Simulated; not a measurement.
# The band structure of LiCl

LiCl (space group P6₃mc, No. 186), a = 3.800 Å and c = 6.038 Å. The plot shows bands calculated with the LDA functional (a plane-wave cutoff of 420 eV and 6 × 6 × 4 k-points). Dots are the computed points. Zero is the top of the valence band.

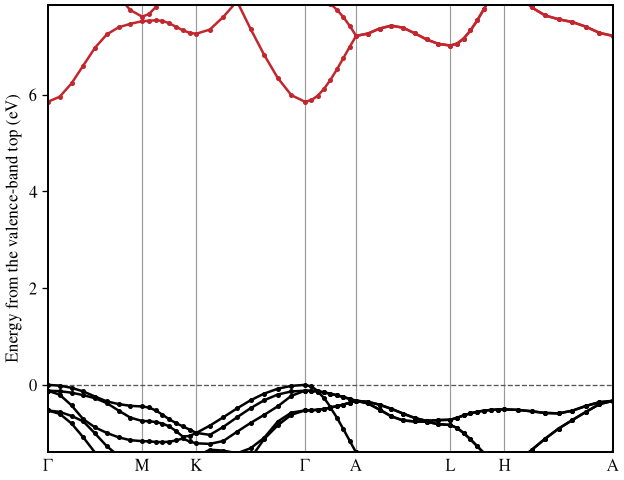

Both band edges lie at Γ on this path. The gap is 5.86 eV and direct on this path, to within 0.01 eV. Gaps from LDA tend to fall short of measured ones, often by a third or more. This is not the usual form of LiCl, which has the space group Fm3̄m.

| point | highest filled (eV) | lowest empty (eV) | difference (eV) |
| --- | --- | --- | --- |
| Γ | 0.00 | 5.86 | 5.86 |
| M | −0.45 | 7.52 | 7.97 |
| K | −0.99 | 7.26 | 8.25 |
| A | −0.33 | 7.22 | 7.55 |
| L | −0.72 | 7.02 | 7.74 |
| H | −0.51 | 8.43 | 8.94 |

Some of these levels lie outside the frame of the plot.

What the underlying runs cost (LDA, LiCl, 4 atoms, k-mesh 6×6×4, cutoff 420 eV), all on 4 threads of Arm Neoverse N1, shared host:

| run | dense mesh | wall time |
| --- | --- | --- |
| relaxation of atoms | – | 2.3 s |
| SCF, dense-mesh levels and bands, from a saved state | 18×18×10 | 12 s |
